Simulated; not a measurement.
Run report: CH5GeN, geometry relaxation

The run: geometry relaxation of CH5GeN. Method and program: RKS PBE0-D4/def2-TZVP.

Figures and captions count atoms from 1; the log counts them from 0 in places.

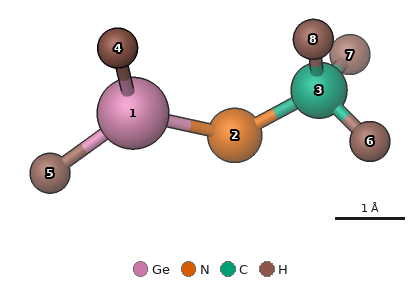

*The input geometry (ball-and-stick view, seen at a tilt; atoms are numbered from 1 in the order of the input). Sticks mark near contacts.*

Bond lengths as drawn: C–H 1.10 Å, C–N 1.45 Å, Ge–H 1.53 to 1.54 Å and Ge–N 1.71 Å.

### Input
```yaml
crystal:
  periodic: [false, false, false]
  atoms:
    - {symbol: Ge, position_ang: [-0.142238, 1.148191, 0.450942]}
    - {symbol: N, position_ang: [-0.718064, 0.088915, -0.758649]}
    - {symbol: C, position_ang: [-1.357353, -1.163242, -0.421539]}
    - {symbol: H, position_ang: [-0.247790, 0.955505, 1.979253]}
    - {symbol: H, position_ang: [0.348358, 2.530542, 0.016294]}
    - {symbol: H, position_ang: [-2.382996, -1.179554, -0.812157]}
    - {symbol: H, position_ang: [-0.836927, -1.999206, -0.907900]}
    - {symbol: H, position_ang: [-1.419206, -1.407069, 0.651097]}
basis:
  gaussian: {orbitals: def2-TZVP}
hamiltonian: {xc: pbe0, dispersion: d4}
relax: {f_tol: 0.005, max_steps: 200}
```

Launch command:
```bash
dft run in.yaml --threads 8 --pin off --events-out ev --progress --plain --max-ram 19148MiB
```

### Output
```
Functional definition: PBE0
  name "PBE0"
  cite "Adamo & Barone, J. Chem. Phys. 110, 6158 (1999) doi:10.1063/1.478522"
  cite "Perdew, Burke & Ernzerhof, Phys. Rev. Lett. 77, 3865 (1996) doi:10.1103/PhysRevLett.77.3865"
  parent pbe
  parameter a = 0.25
  parameter kappa = 0.804
  parameter beta = 0.06672455060314922
  exchange = (1 - a)*pbe_x(kappa = kappa, mu = beta*pi^2/3) + a*exact_x
  correlation = pbe_c(beta = beta)
956 factors; their error is unknown
mean field evaluation 1: about -59103.4461 eV, gradient 7.2e1 eV
mean field evaluation 2: about -59011.6452 eV, gradient 1.7e2 eV
mean field evaluation 4: about -59114.5196 eV, gradient 1.9e1 eV
mean field evaluation 8: about -59115.2213 eV, gradient 4.2e-2 eV
mean field evaluation 16: about -59115.4911 eV, gradient 3.0e-5 eV
mean field -59115.49111486 eV, -2172.4542285522 hartree, gradient 3.0e-5 eV, S^2 0.000000; 0 other end points of the search recorded, 0 dependent functions left out
the calculation of the forces begins
reference -59115.49114295 eV, -2172.4542295844 hartree; 25, 25 occupied and 115, 115 virtual orbitals, 956 factors
relax step   1: F+E_penalty+E_count = -59115.60063301 eV  Δ(F+E_penalty+E_count) = +0.000e0 eV  max|allowed force component| = 2.306e-1 eV/Å  Δτ_max = 0.0000 Å  (29 SCF iters, accepted)
these checks for a lower state are left out or cut short: starts, cluster_reference, orbital_swaps, neighbouring_geometries, increment
956 factors; their error is unknown
mean field -59115.50744190 eV, -2172.4548285596 hartree, gradient 1.0e-5 eV, S^2 0.000000; 0 other end points of the search recorded, 0 dependent functions left out
the calculation of the forces begins
reference -59115.50746985 eV, -2172.4548295868 hartree; 25, 25 occupied and 115, 115 virtual orbitals, 956 factors
relax step   2: F+E_penalty+E_count = -59115.61707751 eV  Δ(F+E_penalty+E_count) = -1.644e-2 eV  max|allowed force component| = 1.274e-1 eV/Å  Δτ_max = 0.0717 Å  (32 SCF iters, accepted)
these checks for a lower state are left out or cut short: starts, cluster_reference, orbital_swaps, neighbouring_geometries, increment
956 factors; their error is unknown
mean field -59115.50902979 eV, -2172.4548869135 hartree, gradient 6.6e-6 eV, S^2 0.000000; 0 other end points of the search recorded, 0 dependent functions left out
the calculation of the forces begins
reference -59115.50905773 eV, -2172.4548879403 hartree; 25, 25 occupied and 115, 115 virtual orbitals, 956 factors
relax step   3: F+E_penalty+E_count = -59115.61870396 eV  Δ(F+E_penalty+E_count) = -1.626e-3 eV  max|allowed force component| = 7.636e-2 eV/Å  Δτ_max = 0.0101 Å  (34 SCF iters, accepted)
these checks for a lower state are left out or cut short: starts, cluster_reference, orbital_swaps, neighbouring_geometries, increment
956 factors; their error is unknown
mean field evaluation 32: about -59115.2392 eV, gradient 6.2e-1 eV
mean field -59115.50944737 eV, -2172.4549022592 hartree, gradient 6.6e-6 eV, S^2 0.000000; 0 other end points of the search recorded, 0 dependent functions left out
the calculation of the forces begins
reference -59115.50947530 eV, -2172.4549032859 hartree; 25, 25 occupied and 115, 115 virtual orbitals, 956 factors
relax step   4: F+E_penalty+E_count = -59115.61913529 eV  Δ(F+E_penalty+E_count) = -4.313e-4 eV  max|allowed force component| = 2.420e-2 eV/Å  Δτ_max = 0.0088 Å  (35 SCF iters, accepted)
these checks for a lower state are left out or cut short: starts, cluster_reference, orbital_swaps, neighbouring_geometries, increment
956 factors; their error is unknown
mean field -59115.50962025 eV, -2172.4549086128 hartree, gradient 6.7e-6 eV, S^2 0.000000; 0 other end points of the search recorded, 0 dependent functions left out
the calculation of the forces begins
reference -59115.50964821 eV, -2172.4549096401 hartree; 25, 25 occupied and 115, 115 virtual orbitals, 956 factors
relax step   5: F+E_penalty+E_count = -59115.61924122 eV  Δ(F+E_penalty+E_count) = -1.059e-4 eV  max|allowed force component| = 1.575e-2 eV/Å  Δτ_max = 0.0157 Å  (33 SCF iters, accepted)
these checks for a lower state are left out or cut short: starts, cluster_reference, orbital_swaps, neighbouring_geometries, increment
956 factors; their error is unknown
mean field -59115.50961894 eV, -2172.4549085644 hartree, gradient 6.6e-6 eV, S^2 0.000000; 0 other end points of the search recorded, 0 dependent functions left out
the calculation of the forces begins
reference -59115.50964690 eV, -2172.4549095919 hartree; 25, 25 occupied and 115, 115 virtual orbitals, 956 factors
relax step   6: F+E_penalty+E_count = -59115.61923675 eV  Δ(F+E_penalty+E_count) = +4.474e-6 eV  max|allowed force component| = 1.372e-2 eV/Å  Δτ_max = 0.0055 Å  (33 SCF iters, rejected (line search))
these checks for a lower state are left out or cut short: starts, cluster_reference, orbital_swaps, neighbouring_geometries, increment
956 factors; their error is unknown
mean field -59115.50964344 eV, -2172.4549094647 hartree, gradient 6.6e-6 eV, S^2 0.000000; 0 other end points of the search recorded, 0 dependent functions left out
the calculation of the forces begins
reference -59115.50967139 eV, -2172.4549104920 hartree; 25, 25 occupied and 115, 115 virtual orbitals, 956 factors
relax step   7: F+E_penalty+E_count = -59115.61926604 eV  Δ(F+E_penalty+E_count) = -2.482e-5 eV  max|allowed force component| = 9.016e-4 eV/Å  Δτ_max = 0.0025 Å  (35 SCF iters, accepted)
956 factors; their error is unknown
mean field evaluation 64: about -59115.5096 eV, gradient 3.2e-3 eV
```

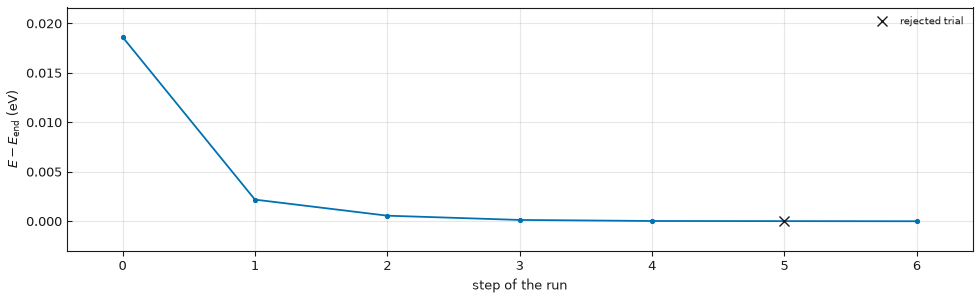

*Progress of the relaxation, step by step (the first geometry is step 0 here and step 1 in the log).*

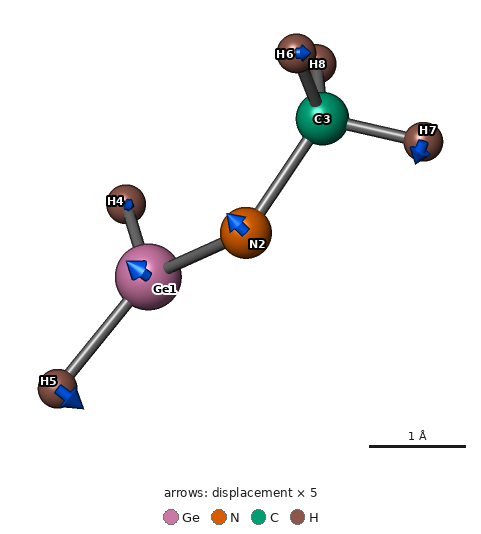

*The starting structure with the displacements as blue arrows, magnified 5 times (ball-and-stick view, seen at a tilt). The two geometries are laid on each other by the best rigid fit.*

Over 6 geometry steps the energy falls by 0.019 eV. The largest force component goes from 0.23 to 0.0009 eV/Å. The line search rejected the trial step at point 5 (counted from 0) and went back. The largest move after the best rigid fit is that of H5, 0.072 Å. By element the largest moves are H 0.072 Å, Ge 0.064 Å, N 0.060 Å, C 0.009 Å. Among the contacts that change: Ge1–N2 1.708 → 1.700 Å, N2–C3 1.446 → 1.439 Å, Ge1–H5 1.530 → 1.525 Å. (Atoms are counted from 1 in the order of the input.)

```
mean field -59115.50964344 eV, -2172.4549094647 hartree, gradient 6.6e-6 eV, S^2 0.000000; 1 other end points of the search recorded, 0 dependent functions left out
the calculation of the forces begins
reference -59115.50967139 eV, -2172.4549104920 hartree; 25, 25 occupied and 115, 115 virtual orbitals, 956 factors
Total energy: -59115.61929400 eV, -2172.4589390485 hartree
Atom 0 at    -0.198916     1.177607     0.453831 Å, force    -0.000177    -0.000472    -0.000902 eV/Å
Atom 1 at    -0.770310     0.107901    -0.737209 Å, force     0.000345     0.000687     0.000562 eV/Å
Atom 2 at    -1.361387    -1.163665    -0.413099 Å, force    -0.000336    -0.000107     0.000025 eV/Å
Atom 3 at    -0.234452     0.941443     1.978812 Å, force    -0.000024    -0.000090     0.000066 eV/Å
Atom 4 at     0.409112     2.498814    -0.004846 Å, force     0.000098     0.000290     0.000294 eV/Å
Atom 5 at    -2.376019    -1.208463    -0.827719 Å, force     0.000080    -0.000291     0.000020 eV/Å
Atom 6 at    -0.796570    -1.963166    -0.908231 Å, force    -0.000121    -0.000278     0.000045 eV/Å
Atom 7 at    -1.427675    -1.416390     0.655803 Å, force     0.000136     0.000260    -0.000109 eV/Å
Dipole moment:     0.073108     0.109503     0.410727 e Å
```

### Trajectory as extended XYZ (Å, eV, eV/Å), 7 frames, from step=1 to step=7
```
8
Properties=species:S:1:pos:R:3:forces:R:3 step=1 energy=-59115.60063
Ge   -0.1422    1.1482    0.4509   -0.2306   0.0683  -0.1753
N    -0.7181    0.0889   -0.7586   -0.1179  -0.0092   0.2101
C    -1.3574   -1.1632   -0.4215    0.1733  -0.0919   0.1105
H    -0.2478    0.9555    1.9793    0.0211  -0.0754  -0.0105
H     0.3484    2.5305    0.0163    0.1010  -0.1166  -0.0220
H    -2.3830   -1.1796   -0.8122    0.0477   0.1031  -0.0504
H    -0.8369   -1.9992   -0.9079    0.0093   0.0827  -0.0368
H    -1.4192   -1.4071    0.6511   -0.0040   0.0389  -0.0255
8
Properties=species:S:1:pos:R:3:forces:R:3 step=2 energy=-59115.61708
Ge   -0.1952    1.1732    0.4528   -0.0045   0.0576  -0.1138
N    -0.7617    0.1074   -0.7496    0.0652  -0.0653   0.1274
C    -1.3527   -1.1655   -0.4140   -0.0874   0.0661  -0.0090
H    -0.2622    0.9418    1.9787    0.0147  -0.0047  -0.0268
H     0.4123    2.5039   -0.0021   -0.0446  -0.0997   0.0448
H    -2.3777   -1.1932   -0.8053    0.0088  -0.0313  -0.0092
H    -0.8130   -1.9768   -0.9198    0.0201   0.0697   0.0055
H    -1.4061   -1.4167    0.6567    0.0276   0.0076  -0.0190
8
Properties=species:S:1:pos:R:3:forces:R:3 step=3 energy=-59115.61870
Ge   -0.2002    1.1760    0.4515    0.0085   0.0207  -0.0574
N    -0.7597    0.1052   -0.7471    0.0098  -0.0289   0.0764
C    -1.3560   -1.1641   -0.4126   -0.0275   0.0386  -0.0232
H    -0.2533    0.9376    1.9761    0.0026   0.0016  -0.0105
H     0.4103    2.5015   -0.0015   -0.0182  -0.0429   0.0199
H    -2.3777   -1.1964   -0.8118    0.0099  -0.0177   0.0003
H    -0.8081   -1.9712   -0.9149    0.0062   0.0243   0.0035
H    -1.4114   -1.4144    0.6577    0.0086   0.0043  -0.0091
8
Properties=species:S:1:pos:R:3:forces:R:3 step=4 energy=-59115.61914
Ge   -0.2010    1.1773    0.4507    0.0004  -0.0053  -0.0078
N    -0.7642    0.1061   -0.7438   -0.0104  -0.0080   0.0242
C    -1.3590   -1.1630   -0.4121    0.0071   0.0158  -0.0200
H    -0.2485    0.9376    1.9746    0.0015   0.0014   0.0025
H     0.4122    2.4982   -0.0010    0.0014   0.0039  -0.0027
H    -2.3781   -1.2029   -0.8166    0.0058  -0.0031   0.0022
H    -0.8024   -1.9650   -0.9123   -0.0016  -0.0048   0.0014
H    -1.4153   -1.4141    0.6577   -0.0042   0.0000   0.0001
8
Properties=species:S:1:pos:R:3:forces:R:3 step=5 energy=-59115.61924
Ge   -0.1985    1.1776    0.4550   -0.0029  -0.0027   0.0045
N    -0.7702    0.1082   -0.7358   -0.0001  -0.0004  -0.0118
C    -1.3612   -1.1633   -0.4136   -0.0017  -0.0149   0.0158
H    -0.2347    0.9426    1.9802    0.0016   0.0015  -0.0025
H     0.4088    2.4974   -0.0069    0.0049   0.0098   0.0028
H    -2.3758   -1.2085   -0.8277   -0.0053   0.0045  -0.0051
H    -0.7968   -1.9628   -0.9093    0.0023   0.0024  -0.0002
H    -1.4277   -1.4171    0.6552    0.0013  -0.0002  -0.0034
8
Properties=species:S:1:pos:R:3:forces:R:3 step=6 energy=-59115.61924 accepted=F
Ge   -0.1990    1.1779    0.4524    0.0012  -0.0031   0.0137
N    -0.7701    0.1070   -0.7376    0.0018   0.0111  -0.0047
C    -1.3616   -1.1640   -0.4130   -0.0045  -0.0034  -0.0055
H    -0.2329    0.9418    1.9776   -0.0027  -0.0024  -0.0008
H     0.4089    2.5005   -0.0023   -0.0004  -0.0015  -0.0096
H    -2.3761   -1.2087   -0.8283    0.0050  -0.0009   0.0018
H    -0.7967   -1.9640   -0.9073   -0.0005  -0.0005  -0.0014
H    -1.4287   -1.4164    0.6557    0.0002   0.0008   0.0064
8
Properties=species:S:1:pos:R:3:forces:R:3 step=7 energy=-59115.61927
Ge   -0.1989    1.1776    0.4538   -0.0002  -0.0005  -0.0009
N    -0.7703    0.1079   -0.7372    0.0003   0.0007   0.0006
C    -1.3614   -1.1637   -0.4131   -0.0003  -0.0001   0.0000
H    -0.2345    0.9414    1.9788    0.0000  -0.0001   0.0001
H     0.4091    2.4988   -0.0048    0.0001   0.0003   0.0003
H    -2.3760   -1.2085   -0.8277    0.0001  -0.0003   0.0000
H    -0.7966   -1.9632   -0.9082   -0.0001  -0.0003   0.0000
H    -1.4277   -1.4164    0.6558    0.0001   0.0003  -0.0001
```

### Key numbers

- outcome: converged
- total energy: −59115.6193 eV
- mean-field energy: −59115.5097 eV
- dispersion energy: −0.1096 eV
- SCF solution under orbital rotations: stable
- largest force (length of the vector) at the end: 0.001 eV/Å
- dipole moment: 2.07 D
- hardware: 8 threads of Oxide Virtual Turin-like, 27 GiB of memory available, shared host
- wall time: 13 s (CPU time 57 s)
- peak memory: 0.49 GiB
